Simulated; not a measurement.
# C₃H₇In: a spread of methods and bases

Aim: run C₃H₇In under a spread of inputs, and see what each costs and gives.

Program: an electronic-structure code, Gaussian basis. Level of theory: the settings change from run to run. These are calculated values, not measurements.

## Step 1: The relaxed structure

The geometry comes from an earlier relaxation with PBE0-D4 in a triple-zeta def2 set; it is a stationary point, not always the lowest conformer. In takes a core potential in def2 sets; no spin-orbit term is included.

SMILES `C=C[CH2][InH2]`, 11 atoms, charge 0, spin multiplicity 1.

Atoms are counted from 1 here; the program's logs count them from 0.

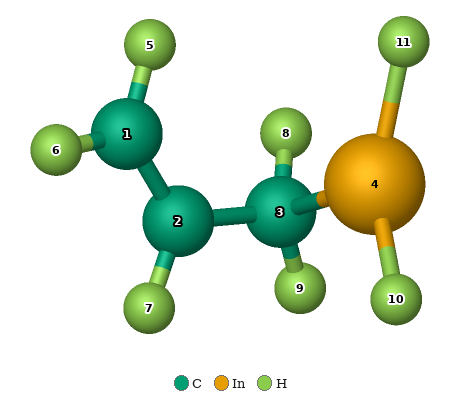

The geometry (carbon teal, indium amber, hydrogen green); atoms are numbered from 1 in the order of the file.

## Step 2: BHLYP/def2-mTZVPP

Set apart from the defaults: charge -1, multiplicity 2, D4 dispersion.

in.yaml reads:

```yaml
crystal:
  periodic: [false, false, false]
  atoms:
    - {symbol: C, position_ang: [-0.488622, 1.455761, 0.030280]}
    - {symbol: C, position_ang: [0.114410, 0.516518, 0.789641]}
    - {symbol: C, position_ang: [-0.258522, -0.898108, 0.869651]}
    - {symbol: In, position_ang: [0.569878, -1.038227, -1.171640]}
    - {symbol: H, position_ang: [-1.429071, 1.259591, -0.476061]}
    - {symbol: H, position_ang: [-0.088704, 2.458967, -0.038824]}
    - {symbol: H, position_ang: [1.046206, 0.795872, 1.280061]}
    - {symbol: H, position_ang: [-1.326230, -1.098990, 0.815731]}
    - {symbol: H, position_ang: [0.230928, -1.457585, 1.659509]}
    - {symbol: H, position_ang: [2.272124, -0.978867, -1.372904]}
    - {symbol: H, position_ang: [-0.642397, -1.014921, -2.385463]}
basis:
  gaussian: {orbitals: def2-mTZVPP}
total_charge: -1
magnetization: {spin_polarized: true, initial_magnetization: 1}
hamiltonian: {xc: {name: BHLYP}, dispersion: d4}
```

On the command line:

```console
$ dft run in.yaml --threads 4 --pin off --events-out ev --progress --plain --max-ram 10444MiB
```

The log of the run:

```text
Functional definition: BHLYP
  name "BHLYP"
  cite "Becke, J. Chem. Phys. 98, 1372 (1993) doi:10.1063/1.464304"
  cite "Becke, Phys. Rev. A 38, 3098 (1988) doi:10.1103/PhysRevA.38.3098"
  cite "Lee, Yang & Parr, Phys. Rev. B 37, 785 (1988) doi:10.1103/PhysRevB.37.785"
  parameter a = 0.5
  exchange = (1 - a)*b88_x + a*exact_x
  correlation = lyp_c
1567 factors; their error is unknown
mean field evaluation 1: about -8390.7991 eV, gradient 2.2e1 eV
mean field evaluation 2: about -8391.3017 eV, gradient 2.0e1 eV
mean field evaluation 4: about -8393.4347 eV, gradient 1.3e0 eV
mean field evaluation 8: about -8393.4733 eV, gradient 1.2e-1 eV
mean field evaluation 16: about -8393.5789 eV, gradient 4.7e-3 eV
mean field evaluation 32: about -8392.6677 eV, gradient 4.2e0 eV
mean field -8393.57892266 eV, -308.4583360357 hartree, gradient 8.1e-5 eV, S^2 0.759783; 4 other end points of the search recorded, 0 dependent functions left out
reference -8393.57912689 eV, -308.4583435411 hartree; 24, 23 occupied and 104, 105 virtual orbitals, 1567 factors
Total energy: -8393.92628120 eV, -308.4711012264 hartree
```

Wall time 3.6 s (4 threads of Arm Neoverse V1, shared host).

⟨S²⟩ 0.760.

## Step 3: RPBE/def2-TZVPD

Edit in.yaml of step 2 so:

```diff
@@ -15,5 +15,4 @@
 basis:
-  gaussian: {orbitals: def2-mTZVPP}
-total_charge: -1
-magnetization: {spin_polarized: true, initial_magnetization: 1}
-hamiltonian: {xc: {name: BHLYP}, dispersion: d4}
+  gaussian: {orbitals: def2-TZVPD}
+hamiltonian: {xc: {name: RPBE}}
+output: {forces: true}
```

Same command.

The log of the run, cut to the lines that bear on the results:

```text
Functional definition: RPBE
  name "RPBE"
  cite "Hammer, Hansen & Nørskov, Phys. Rev. B 59, 7413 (1999) doi:10.1103/PhysRevB.59.7413"
  cite "Perdew, Burke & Ernzerhof, Phys. Rev. Lett. 77, 3865 (1996) doi:10.1103/PhysRevLett.77.3865"
[...]
1310 factors; their error is unknown
[...]
mean field -8400.81035922 eV, -308.7240864276 hartree, gradient 1.4e-5 eV, S^2 0.000000; 0 other end points of the search recorded, 0 dependent functions left out
[...]
reference -8400.81042575 eV, -308.7240888726 hartree; 23, 23 occupied and 207, 207 virtual orbitals, 1310 factors
Total energy: -8400.81042575 eV, -308.7240888726 hartree
Atom 0 at    -0.488622     1.455761     0.030280 Å, force    -0.286992     0.492015    -0.297418 eV/Å
Atom 1 at     0.114410     0.516518     0.789641 Å, force     0.243010    -0.221459     0.375994 eV/Å
Atom 2 at    -0.258522    -0.898108     0.869651 Å, force    -0.109020    -0.169118     0.230503 eV/Å
Atom 3 at     0.569878    -1.038227    -1.171640 Å, force     0.139266    -0.203798    -0.270516 eV/Å
Atom 4 at    -1.429071     1.259591    -0.476061 Å, force    -0.243912    -0.001712    -0.133322 eV/Å
Atom 5 at    -0.088704     2.458967    -0.038824 Å, force     0.084922     0.282210    -0.037505 eV/Å
Atom 6 at     1.046206     0.795872     1.280061 Å, force     0.250120     0.065029     0.139118 eV/Å
Atom 7 at    -1.326230    -1.098990     0.815731 Å, force    -0.268858    -0.087022    -0.013337 eV/Å
Atom 8 at     0.230928    -1.457585     1.659509 Å, force     0.122587    -0.177616     0.198163 eV/Å
Atom 9 at     2.272124    -0.978867    -1.372904 Å, force     0.233026     0.016849    -0.029712 eV/Å
Atom 10 at    -0.642397    -1.014921    -2.385463 Å, force    -0.164148     0.004621    -0.161967 eV/Å
Dipole moment:    -0.006543    -0.047313     0.141263 e Å
```

Wall time 2.9 s (4 threads of Arm Neoverse V1, shared host).

Largest force 0.643 eV/Å, dipole 0.72 D.

## Step 4: BLYP/def2-TZVPD

This run has multiplicity 3, D3(BJ) with three-body dispersion, relativity set to scalar, high accuracy, the search for lower states set to off.

Edit in.yaml of step 3 so:

```diff
@@ -16,3 +16,5 @@
   gaussian: {orbitals: def2-TZVPD}
-hamiltonian: {xc: {name: RPBE}}
-output: {forces: true}
+magnetization: {spin_polarized: true, initial_magnetization: 2}
+hamiltonian: {xc: {name: BLYP}, dispersion: d3bjatm, pseudopotentials: {relativity: scalar}}
+accuracy: high
+scf: {lower_state_search: off}
```

The command is unchanged.

The log of the run, cut to the lines that bear on the results:

```text
Functional definition: BLYP
  name "BLYP"
  cite "Becke, Phys. Rev. A 38, 3098 (1988) doi:10.1103/PhysRevA.38.3098"
  cite "Lee, Yang & Parr, Phys. Rev. B 37, 785 (1988) doi:10.1103/PhysRevB.37.785"
[...]
4067 factors; integrals over basis functions are off by at most 3.6e-9 eV
[...]
mean field -8393.44999909 eV, -308.4535981817 hartree, gradient 6.1e-9 eV, S^2 2.005147; 0 other end points of the search recorded, 0 dependent functions left out
reference -8393.45006233 eV, -308.4536005057 hartree; 24, 22 occupied and 206, 208 virtual orbitals, 4067 factors
Total energy: -8393.94341560 eV, -308.4717309041 hartree
Relativity: scalar
Checks for a lower state left out: stability, starts, cluster_reference, orbital_swaps, neighbouring_geometries, increment
```

It took 13 s on 4 threads of Arm Neoverse V1, shared host; peak memory 1.2 GiB.

⟨S²⟩ 2.005.

## Step 5: PBE0-DH/STO-3G

Set apart from the defaults: high accuracy.

Edit in.yaml of step 4 so:

```diff
@@ -15,6 +15,5 @@
 basis:
-  gaussian: {orbitals: def2-TZVPD}
-magnetization: {spin_polarized: true, initial_magnetization: 2}
-hamiltonian: {xc: {name: BLYP}, dispersion: d3bjatm, pseudopotentials: {relativity: scalar}}
+  gaussian: {orbitals: STO-3G}
+hamiltonian: {xc: {name: PBE0-DH}}
 accuracy: high
-scf: {lower_state_search: off}
+output: {forces: true}
```

Launched as before.

The log of the run, cut to the lines that bear on the results:

```text
Functional definition: PBE0-DH
  name "PBE0-DH"
  cite "Brémond & Adamo, J. Chem. Phys. 135, 024106 (2011) doi:10.1063/1.3604569"
  cite "Perdew, Burke & Ernzerhof, Phys. Rev. Lett. 77, 3865 (1996) doi:10.1103/PhysRevLett.77.3865"
[...]
1015 factors; integrals over basis functions are off by at most 4.3e-9 eV
[...]
mean field -157865.14954842 eV, -5801.4372410629 hartree, gradient 2.3e-8 eV, S^2 0.000000; 0 other end points of the search recorded, 0 dependent functions left out
21 core orbitals not correlated: weight in the atoms' cores, before any rotation towards them, 1.000 or more for the frozen orbitals, at most 0.000 for the correlated occupied ones
reference -157865.14954974 eV, -5801.4372411113 hartree; 16, 16 occupied and 12, 12 virtual orbitals, 1015 factors
second order -7.27841794 eV of doubles, -0.00000000 eV of singles
[...]
Atom 1 at     0.114410     0.516518     0.789641 Å, force     0.156749     0.737081    -0.154317 eV/Å
Atom 2 at    -0.258522    -0.898108     0.869651 Å, force     0.404378    -1.645422    -1.902680 eV/Å
Atom 3 at     0.569878    -1.038227    -1.171640 Å, force    -0.070270     0.764618    -0.005425 eV/Å
Atom 4 at    -1.429071     1.259591    -0.476061 Å, force    -0.148811     0.015580    -0.038227 eV/Å
Atom 5 at    -0.088704     2.458967    -0.038824 Å, force     0.056855     0.236923    -0.055306 eV/Å
Atom 6 at     1.046206     0.795872     1.280061 Å, force     0.248575     0.082484     0.185603 eV/Å
Atom 7 at    -1.326230    -1.098990     0.815731 Å, force    -0.120247     0.150199     0.284507 eV/Å
Atom 8 at     0.230928    -1.457585     1.659509 Å, force    -0.028790     0.085525     0.243585 eV/Å
Atom 9 at     2.272124    -0.978867    -1.372904 Å, force    -1.949627    -0.095293     0.268395 eV/Å
Atom 10 at    -0.642397    -1.014921    -2.385463 Å, force     1.363584    -0.081370     1.396670 eV/Å
Dipole moment:     0.062314    -0.035796     0.018140 e Å
```

Run time: 5 s. Hardware: 4 threads of Arm Neoverse V1, shared host.

Largest force 2.548 eV/Å, dipole 0.36 D.

## Step 6: r2SCAN50/x2c-TZVPPall

This run has charge -1, multiplicity 2.

Edit in.yaml of step 5 so:

```diff
@@ -15,5 +15,5 @@
 basis:
-  gaussian: {orbitals: STO-3G}
-hamiltonian: {xc: {name: PBE0-DH}}
-accuracy: high
-output: {forces: true}
+  gaussian: {orbitals: x2c-TZVPPall}
+total_charge: -1
+magnetization: {spin_polarized: true, initial_magnetization: 1}
+hamiltonian: {xc: {name: r2SCAN50}}
```

Launched as before.

The log of the run, cut to the lines that bear on the results:

```text
Functional definition: r2SCAN50
  name "r2SCAN50"
  cite "Bursch, Neugebauer, Ehlert & Grimme, J. Chem. Phys. 156, 134105 (2022) doi:10.1063/5.0086040"
  cite "Furness, Kaplan, Ning, Perdew & Sun, J. Phys. Chem. Lett. 11, 8208 (2020) doi:10.1021/acs.jpclett.0c02405"
  cite "Furness, Kaplan, Ning, Perdew & Sun, J. Phys. Chem. Lett. 11, 9248 (2020) doi:10.1021/acs.jpclett.0c03077"
  parent r2scan
[...]
1806 factors; their error is unknown
[...]
mean field -163254.00775026 eV, -5999.4741272811 hartree, gradient 7.8e-5 eV, S^2 0.780479; 2 other end points of the search recorded, 0 dependent functions left out
reference -163254.00776115 eV, -5999.4741276815 hartree; 38, 37 occupied and 213, 214 virtual orbitals, 1806 factors
Total energy: -163254.00776115 eV, -5999.4741276815 hartree
Relativity: scalar
```

It took 20 s on 4 threads of Arm Neoverse V1, shared host; peak memory 1.1 GiB.

⟨S²⟩ 0.780.

## Step 7: B97M-V/def2-SVPD

Options: coordinates scaled by 1.12.

in.yaml reads:

```yaml
crystal:
  periodic: [false, false, false]
  atoms:
    - {symbol: C, position_ang: [-0.547256, 1.630452, 0.033913]}
    - {symbol: C, position_ang: [0.128139, 0.578500, 0.884397]}
    - {symbol: C, position_ang: [-0.289544, -1.005881, 0.974009]}
    - {symbol: In, position_ang: [0.638264, -1.162815, -1.312236]}
    - {symbol: H, position_ang: [-1.600560, 1.410742, -0.533189]}
    - {symbol: H, position_ang: [-0.099349, 2.754043, -0.043483]}
    - {symbol: H, position_ang: [1.171751, 0.891376, 1.433668]}
    - {symbol: H, position_ang: [-1.485378, -1.230869, 0.913619]}
    - {symbol: H, position_ang: [0.258639, -1.632495, 1.858650]}
    - {symbol: H, position_ang: [2.544779, -1.096331, -1.537652]}
    - {symbol: H, position_ang: [-0.719484, -1.136711, -2.671719]}
basis:
  gaussian: {orbitals: def2-SVPD}
hamiltonian: {xc: {name: B97M-V}}
```

Launched as before.

The log of the run, cut to the lines that bear on the results:

```text
Functional definition: B97M-V
  name "B97M-V"
  cite "Mardirossian & Head-Gordon, J. Chem. Phys. 142, 074111 (2015) doi:10.1063/1.4907719"
  cite "Becke, J. Chem. Phys. 107, 8554 (1997) doi:10.1063/1.475007"
  cite "Vydrov & Van Voorhis, J. Chem. Phys. 133, 244103 (2010) doi:10.1063/1.3521275"
  # Of w^i u^j: cxij and so on, Table III.
[...]
  gx(w, u) = cx00 + cx01*u + cx02*u^2 + (cx10 + cx11*u)*w
  gss(w, u) = css00 + css02*u^2 + css10*w + (css32*w^3 + css42*w^4)*u^2
  gos(w, u) = cos00 + cos01*u + cos03*u^3 + cos10*w + cos32*w^3*u^2
[...]
      + integral(e_c_pw_mod_opposite_spin*gos(b97_w_opposite, b97_u_opposite)) + vv10(b, c)
1308 factors; their error is unknown
[...]
mean field -8392.64879409 eV, -308.4241544412 hartree, gradient 3.3e-5 eV, S^2 0.000000; 0 other end points of the search recorded, 0 dependent functions left out
reference -8392.64888169 eV, -308.4241576605 hartree; 23, 23 occupied and 125, 125 virtual orbitals, 1308 factors
Total energy: -8392.64888169 eV, -308.4241576605 hartree
```

It took 6.5 s on 4 threads of Arm Neoverse V1, shared host.

(Continued in part 2 of 2.)
